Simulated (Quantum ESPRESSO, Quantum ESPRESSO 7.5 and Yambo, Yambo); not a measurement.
## Quasiparticle gap of Te2Mo (2H monolayer) in Yambo

How does a plane-wave GW calculation on Te2Mo (2H monolayer) run from the first input to the gap?

Calculated with Quantum ESPRESSO 7.5 and Yambo 5.3.0; PBE and many-body steps on it, plane waves.

**The experiments to reproduce.**

- Gap 1.352 ± 0.003 eV: free-particle direct gap at K; magneto-absorption of Rydberg excitons; 4 K; monolayer (exfoliated monolayer encapsulated in hBN; kappa assumed 4.4) (“Revealing exciton masses and dielectric properties of monolayer semiconductors with high magnetic fields”, 2019, pmc:6744484).

- Gap 1.175 eV: optical gap, A:1s exciton energy at zero field; optical transmission; 4 K; monolayer (exfoliated monolayer encapsulated in hBN) (“Revealing exciton masses and dielectric properties of monolayer semiconductors with high magnetic fields”, 2019, pmc:6744484).

- Gap 1.9 eV: quasiparticle gap from dI/dV spectrum; scanning tunneling spectroscopy; 9 K; monolayer (MBE-grown monolayer on HOPG, 1H domain) on HOPG (“Electronic Janus lattice and kagome-like bands in coloring-triangular MoTe2 monolayers”, 2023, pmc:10562484).

- Gap 1.1 eV: direct optical gap (A exciton) from PL; photoluminescence; 300 K; monolayer (exfoliated monolayer on 90 nm SiO2/Si) on SiO2/Si (“Direct versus indirect band gap emission and exciton-exciton annihilation in atomically thin molybdenum ditelluride (MoTe2)”, 2016, arxiv:1602.03071).

Most raw output is cut from this account.

## Step 1: The starting structure

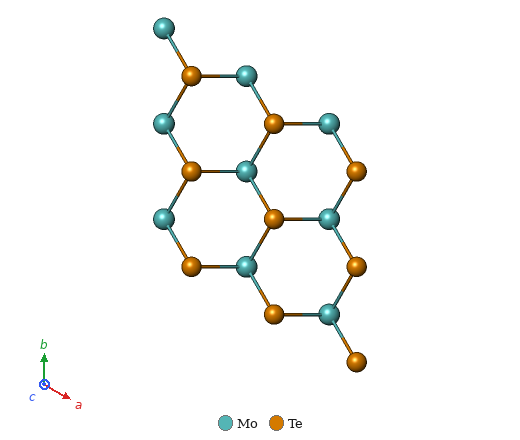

The starting structure, seen from above (molybdenum teal, tellurium orange). 3×3×1 cells are drawn.

The cell holds 3 atoms: 1 Mo and 2 Te. Its edges and angles: a = 3.560 Å, b = 3.560 Å, c = 17.000 Å, α = 90.0°, β = 90.0°, γ = 120.0°. Vacuum lies along c.

As a file:

```cif
data_structure
_symmetry_space_group_name_H-M 'P 1'
_symmetry_Int_Tables_number 1
_cell_length_a 3.5604
_cell_length_b 3.5604
_cell_length_c 17.0000
_cell_angle_alpha 90.000
_cell_angle_beta 90.000
_cell_angle_gamma 120.000
_cell_volume 186.63
loop_
_atom_site_label
_atom_site_type_symbol
_atom_site_fract_x
_atom_site_fract_y
_atom_site_fract_z
_atom_site_occupancy
Mo1 Mo 0.33333 0.66667 0.50000 1
Te2 Te 0.66667 0.33333 0.60649 1
Te3 Te 0.66667 0.33333 0.39351 1
```

The structure was relaxed with PBE. The runs that relaxed it are not among those shown. Spin-orbit coupling is left out unless a step names it.

## Step 2: Ground state

This step: Quantum ESPRESSO 7.5; DFT, PBE, plane waves, norm-conserving pseudopotentials.

The ground-state density comes first.

pw.in reads:

```
&control
  calculation = 'scf'
  prefix = 'x'
  outdir = 'o'
  pseudo_dir = 'pseudo'
/
&system
  ibrav = 0
  nat = 3
  ntyp = 2
  ecutwfc = 88.0
  nbnd = 36
  force_symmorphic = .true.
/
&electrons
  conv_thr = 1e-10
  electron_maxstep = 80
  mixing_beta = 0.5
/
ATOMIC_SPECIES
  Mo 95.95 Mo.upf
  Te 127.6 Te.upf
CELL_PARAMETERS angstrom
  3.5604221049 0.0000000003 0.0000000000
  -1.7802110527 3.0834159909 0.0000000000
  0.0000000000 0.0000000000 17.0000000000
ATOMIC_POSITIONS crystal
  Mo 0.3333333333 0.6666666667 0.5000000000
  Te 0.6666666667 0.3333333333 0.6064934401
  Te 0.6666666667 0.3333333333 0.3935065599
K_POINTS automatic
  12 12 1 0 0 0
```

Started as:

```
OMP_NUM_THREADS=1 mpirun -n 4 pw.x -nk 4 -in pw.in > pw.out
```

Wall time 98 s (4 MPI ranks of Arm Neoverse V1, shared host); peak memory 0.88 GiB.

Numbers from this step:

```
total energy               : -17178.5869 eV
gap                        : 1.070 eV
k of the valence top       : 0.3333, 0.3333, 0
k of the conduction bottom : 0.3333, 0.3333, 0
least direct gap           : 1.070 eV
```

The gap is direct, at (0.333, 0.333, 0.000).

## Step 3: Bands along the symmetry lines

Levels along a band path, at the cheap level, show where the edges lie and whether the meshes to come will hold them.

pw.in reads:

```
&control
  calculation = 'bands'
  prefix = 'x'
  outdir = 'o'
  pseudo_dir = 'pseudo'
/
&system
  ibrav = 0
  nat = 3
  ntyp = 2
  ecutwfc = 88.0
  nbnd = 37
  force_symmorphic = .true.
/
&electrons
  conv_thr = 1e-9
  electron_maxstep = 80
  diago_full_acc = .true.
  diago_thr_init = 5e-6
/
ATOMIC_SPECIES
  Mo 95.95 Mo.upf
  Te 127.6 Te.upf
CELL_PARAMETERS angstrom
  3.5604221049 0.0000000003 0.0000000000
  -1.7802110527 3.0834159909 0.0000000000
  0.0000000000 0.0000000000 17.0000000000
ATOMIC_POSITIONS crystal
  Mo 0.3333333333 0.6666666667 0.5000000000
  Te 0.6666666667 0.3333333333 0.6064934401
  Te 0.6666666667 0.3333333333 0.3935065599
K_POINTS crystal
  25
  0.00000000 0.00000000 0.00000000 1
  0.06250000 0.00000000 0.00000000 1
  0.12500000 0.00000000 0.00000000 1
  0.18750000 0.00000000 0.00000000 1
  0.25000000 0.00000000 0.00000000 1
  0.31250000 0.00000000 0.00000000 1
  0.37500000 0.00000000 0.00000000 1
  0.43750000 0.00000000 0.00000000 1
  0.50000000 0.00000000 0.00000000 1
  0.47916667 0.04166667 0.00000000 1
  0.45833333 0.08333333 0.00000000 1
  0.43750000 0.12500000 0.00000000 1
  0.41666666 0.16666666 0.00000000 1
  0.39583333 0.20833333 0.00000000 1
  0.37500000 0.25000000 0.00000000 1
  0.35416666 0.29166666 0.00000000 1
  0.33333333 0.33333333 0.00000000 1
  0.29166666 0.29166666 0.00000000 1
  0.25000000 0.25000000 0.00000000 1
  0.20833333 0.20833333 0.00000000 1
  0.16666666 0.16666666 0.00000000 1
  0.12500000 0.12500000 0.00000000 1
  0.08333333 0.08333333 0.00000000 1
  0.04166667 0.04166667 0.00000000 1
  0.00000000 0.00000000 0.00000000 1
```

Run time: 22 s. Hardware: 4 MPI ranks; peak memory 0.62 GiB; 88 s of CPU time.

Numbers from this step:

- gap: 1.070 eV
- k of the valence top: 0.3333, 0.3333, 0
- k of the conduction bottom: 0.3333, 0.3333, 0
- least direct gap: 1.070 eV

The gap is 1.070 eV, as in the run before at this level.

Electronic bands along the path, in eV, zero at the top of the highest filled band:

```csv
point,band 28,band 29,band 30,band 31,band 32,band 33,band 34,band 35
Γ,-1.63,-0.87,-0.87,-0.45,3.02,3.02,3.28,3.28
M,-2.26,-1.62,-0.73,-0.33,1.38,1.71,3.25,3.61
K,-2.91,-2.90,-1.73,0.00,1.07,1.87,2.48,3.97
Γ,-1.63,-0.87,-0.87,-0.45,3.02,3.02,3.28,3.28
```

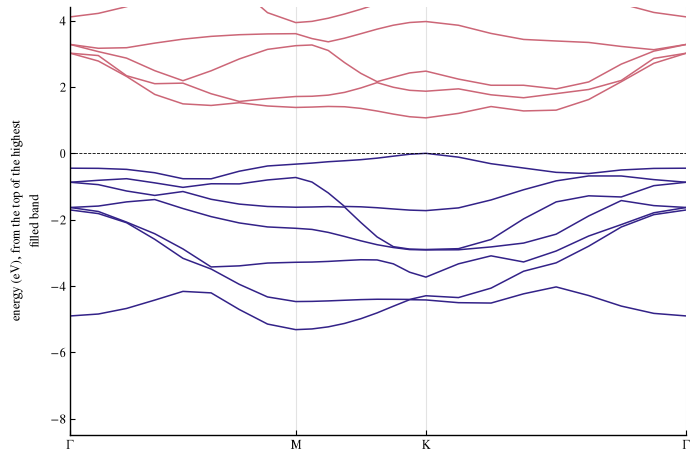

Electronic bands along the path; lines of filled and empty bands in two colours.

## Step 4: Empty states on the mesh, 6×6×1 mesh, 279 bands

The sums over transitions need many empty states on a uniform mesh; this step solves for them.

pw.in reads:

```
&control
  calculation = 'nscf'
  prefix = 'x'
  outdir = 'o'
  pseudo_dir = 'pseudo'
/
&system
  ibrav = 0
  nat = 3
  ntyp = 2
  ecutwfc = 88.0
  nbnd = 279
  force_symmorphic = .true.
/
&electrons
  conv_thr = 1e-9
  electron_maxstep = 80
  diago_full_acc = .true.
  diago_thr_init = 5e-6
/
ATOMIC_SPECIES
  Mo 95.95 Mo.upf
  Te 127.6 Te.upf
CELL_PARAMETERS angstrom
  3.5604221049 0.0000000003 0.0000000000
  -1.7802110527 3.0834159909 0.0000000000
  0.0000000000 0.0000000000 17.0000000000
ATOMIC_POSITIONS crystal
  Mo 0.3333333333 0.6666666667 0.5000000000
  Te 0.6666666667 0.3333333333 0.6064934401
  Te 0.6666666667 0.3333333333 0.3935065599
K_POINTS automatic
  6 6 1 0 0 0
```

Elapsed: 3.1 min, on 4 MPI ranks; peak memory 1.9 GiB; 12 min of CPU time.

This step gave:

| Quantity | Value |
| --- | --- |
| gap | 1.070 eV |
| k of the valence top | 0.3333, 0.3333, 0 |
| k of the conduction bottom | 0.3333, 0.3333, 0 |
| least direct gap | 1.070 eV |
| k points computed | 7 |
| lowest point of the top converged band, above the valence top | 65.7151 eV |

On this mesh the gap is 1.070 eV.

## Step 5: Conversion and set-up

This step: Yambo 5.3.0; conversion and set-up on PBE, plane waves, norm-conserving pseudopotentials.

The states are converted to the many-body program's format and the q mesh is built.

Started as:

```
(cd o/x.save; p2y > p2y.log; mv SAVE ../..); yambo > setup.log
```

## Step 6: Screening and self-energy, 6×6×1 mesh, 279 bands, screening to 136.1 eV

G0W0 replaces the xc potential by the self-energy, built once from these orbitals. Only a window of levels is corrected, while the sums run over the empty bands that the input names.

This step: G0W0 on PBE, plane waves, norm-conserving pseudopotentials.

gw3.in reads:

```
HF_and_locXC
gw0
dyson
ppa
em1d
rim_cut
rim_w
RandQpts= 3000000
RandGvec= 100 RL
CUTGeo= "slab z"
RandGvecW= 9 RL
EXXRLvcs= 88 Ry
VXCRLvcs= 352 Ry
Chimod= "HARTREE"
% BndsRnXp
 1 | 279 |
%
NGsBlkXp= 10 Ry
% LongDrXp
 1 | 1 | 0 |
%
% GbndRnge
 1 | 279 |
%
DysSolver= "n"
ExtendOut
PPAPntXp= 27.21138 eV
% QPkrange
 7 | 7 | 30 | 33 |
 1 | 1 | 30 | 33 |
%
```

Started as:

```
OMP_NUM_THREADS=1 mpirun -n 4 yambo -F gw3.in -J gw3 -C gw3 > gw3.log
```

This step gave:

- G0W0 gap on the points computed: 1.701 eV
- starting gap on the mesh: 1.070 eV
- k of the valence top: 0.3333, 0.3333, 0
- k of the conduction bottom: 0.3333, 0.3333, 0
- least direct G0W0 gap on the computed points: 1.701 eV
- Z at the valence top: 0.7193
- Z at the conduction bottom: 0.7126

The gap on the mesh goes from 1.07 eV to 1.70 eV, a correction of +0.63 eV.

Limits: finite bands, cutoff and mesh; no spin-orbit coupling. v1 is the top filled band, c1 the lowest empty one. The levels before and after the correction (eV, zero at the valence-band top of each column):

```csv
,conduction bottom,valence top
Kohn-Sham,1.07,0.00
G0W0,1.70,0.00
```

```csv
,level,energy (eV)
Kohn-Sham,(0.333 0.333 0) v2,-1.726
Kohn-Sham,(0.333 0.333 0) v1,0.000
Kohn-Sham,(0.333 0.333 0) c1,1.070
Kohn-Sham,(0.333 0.333 0) c2,1.873
G0W0,(0.333 0.333 0) v2,-2.094
G0W0,(0.333 0.333 0) v1,0.000
G0W0,(0.333 0.333 0) c1,1.701
G0W0,(0.333 0.333 0) c2,2.440
```

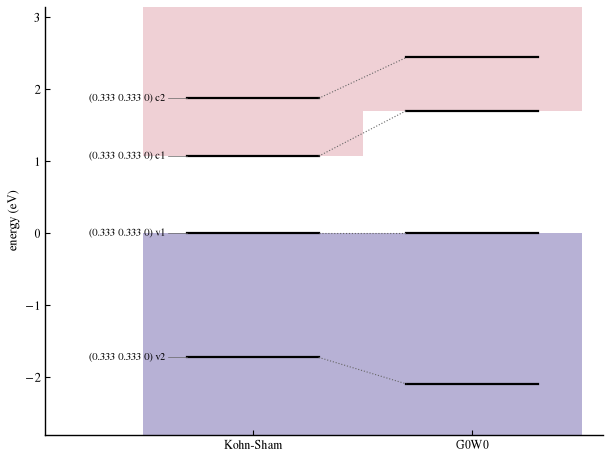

Levels before and after the correction. Shaded: valence and conduction bands.

## Step 7: Where the time went

Times are wall times on the hardware named with each run, good to a factor of about two.

```csv
step,time,memory (GiB)
ground state,98 s,0.88
bands along the symmetry lines,22 s,0.62
empty states on the mesh,3.1 min,1.9
```

## Step 8: Outcome

| Quantity | Value |
| --- | --- |
| PBE gap | 1.07 eV, direct |
| G0W0 gap on the mesh | 1.70 eV |
| GW settings | 6×6×1 mesh, 279 bands, screening to 136.1 eV, Godby-Needs plasmon pole |
| known limits | not at the basis limit; no spin-orbit coupling |

**Reading.** G0W0 moves the gap on the mesh from 1.07 eV to 1.70 eV (+0.63 eV), with Z of 0.72 and 0.71 at the edges. Only 2 of the mesh's irreducible points were corrected, so a valley elsewhere could overtake. The dearest step here is «screening and self-energy». Against experiment, by G0W0@PBE: the direct gap of 1.70 eV lies +0.35 eV from the measured 1.352 ± 0.003 eV (electronic, 4 K, encapsulated, 2019); the direct gap of 1.70 eV lies +0.53 eV from the measured 1.175 eV (exciton, 4 K, encapsulated, 2019); the gap of 1.70 eV lies −0.20 eV from the measured 1.9 eV (electronic, 9 K, on HOPG, 2023); the direct gap of 1.70 eV lies +0.60 eV from the measured 1.1 eV (exciton, 300 K, on SiO2/Si, 2016). An exciton line or allowed optical edge lies below the quasiparticle gap by the binding energy; a forbidden edge can push the onset above it. The computed sheet is free-standing; a substrate or cover screens it further and lowers both gap and binding, while the exciton line moves little. The calculation has static nuclei and no excitons; a measured gap holds zero-point and thermal motion, which mostly lowers it. With atoms this heavy the missing spin-orbit coupling can matter too. Bands and cutoff are finite, so the gap is not at the basis limit. The miss can reach some tenths of an eV and take either sign; the mesh is an error of its own. In the G0W0 run levels were corrected at 2 k points alone, so a gap called «on the mesh» is the least over those, and an edge elsewhere would be missed.

[Paths, hosts, dates, memory and timing lines, banners, echoed tables and standing remarks are left out of the program output.]

[Logs are printed without paths, hosts, clocks, repeated set-up lines and the standing remarks that a program may print on its own settings, such as how far it seeks lower states.]

[Runs of the session that timed out or met a known fault of the program may be left out.]

[Hosts, paths, dates, database ids (printed as entryN), source tags and the programs' standing remarks are cut or masked in the printed files.]
